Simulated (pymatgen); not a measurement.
# Neutron powder lines of LaNbO₄

LaNbO₄, monoclinic, space group C2/c (No. 15), with a = 7.342 Å, b = 11.519 Å, c = 5.201 Å and β = 130.9°. What is shown is a simulation from the crystal structure: neutrons of 1.622 Å, from 1° to 40°, kinematic theory, the atoms at rest. Lines under 0.5 % of the strongest are left out.

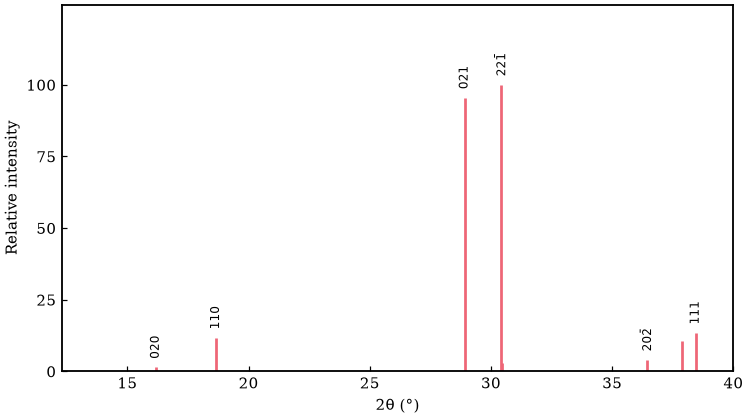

The strongest line is (221̄) at 2θ = 30.43°, which by Bragg's law belongs to a spacing of 3.091 Å. The next strongest, (021) at 28.93°, reaches 96 % of it. Towards low angles the pattern ends with (020) at 16.19°, from planes 5.760 Å apart. h + k is even for every line, because the cell is C-centred.

Measured cost: 1.4 s on 1 thread of Arm Neoverse V1, shared host (pymatgen, neutron powder pattern, LaNbO4).
